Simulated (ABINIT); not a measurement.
# Electron–phonon coupling in W

Tungsten (W, space group Im3̄m, No. 229); a = 3.132 Å. Computed with LDA in ABINIT: phonons by linear response on 4 × 4 × 4 wavevectors, at the computed lattice constants.

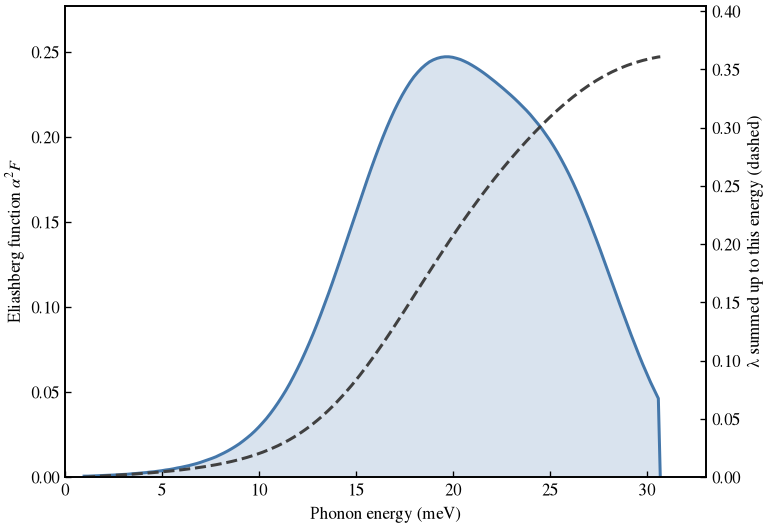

α²F counts the phonons at each energy, weighted by how strongly they scatter electrons at the Fermi level; λ is twice the integral of α²F(ω)/ω. The dashed line ends at λ = 0.35. Half of it comes from phonons under 19.0 meV. The logarithmic mean of the phonon energies, weighted by the coupling, is 17.9 meV.

Spin–orbit coupling is left out; with W in the crystal it can change these values noticeably.

Measured cost of this study's runs, whether or not they are used above (ABINIT, LDA, W, 1 atom, cutoff 29 Ha), all on 4 MPI ranks of Intel Xeon Platinum 8375C at 2.90GHz (Ice Lake), shared host:

| run | k-mesh | q-mesh | wall time |
| --- | --- | --- | --- |
| single point | 12×12×12 | – | 7.4 s |
| phonons by linear response | 12×12×12 | 4×4×4 | 20 min |
| electron-phonon coupling | 24×24×24 | 4×4×4 | 92 s |

Each time is that of one step. Some steps read the files of earlier runs, which need not all be listed here.
